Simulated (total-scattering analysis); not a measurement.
# Heat capacity and thermal expansion of the corundum-type solid solution (Fe₀.₅₅,Cr₀.₄₅)₂O₃

720 atoms of the corundum-type solid solution (Fe₀.₅₅,Cr₀.₄₅)₂O₃ were heated step by step at zero pressure. The method: classical molecular dynamics, Morse and Coulomb pair potential with partial charges (Pedone, Malavasi, Menziani, Cormack and Segre, J. Phys. Chem. B 110, 11780 (2006)). Each point is an average over 5.2 ps; the energy holds the mean potential energy and 3/2 kT of motion. The run at 3710 K is left out, neither a sound crystal nor a full liquid.

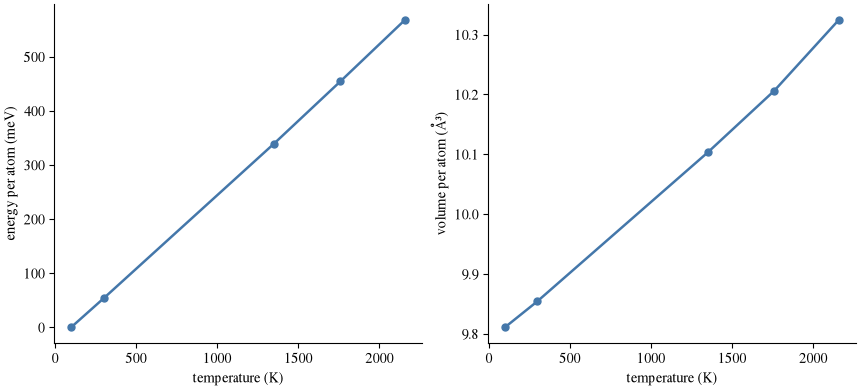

In the crystal the energy rises in a nearly straight line. Up to 1350 K its slope is 3.15 k per atom (k is Boltzmann's constant). Classical mechanics gives 3 k for atoms on harmonic springs, half in motion and half in the springs: the rule of Dulong and Petit. The small difference comes from forces that aren't quite harmonic. Quantum effects, which this run leaves out, would lower it at low temperature. The volume per atom grows with it. A straight line up to 1350 K means a linear expansion coefficient of 7.9 × 10⁻⁶ per K (a third of the relative slope of the volume). That is this potential's value, not a measured one. None of the runs shown melted in its few picoseconds. A small perfect crystal without a surface can be heated well beyond its melting point before it melts.

| T (K) | state | energy from the first point (meV/atom) | volume (Å³/atom) |
| --- | --- | --- | --- |
| 100 | crystal | 0.0 | 9.811 |
| 300 | crystal | 53.5 | 9.854 |
| 1350 | crystal | 339.3 | 10.103 |
| 1760 | crystal | 454.6 | 10.206 |
| 2160 | crystal | 568.8 | 10.325 |

Unless a measurement is named, the values are calculated.

Measured cost: 3.9 min on 1 thread of Arm Neoverse V1, shared host (LAMMPS, dynamics of 58051 steps in all, Cr65Fe79O216, 720 atoms).
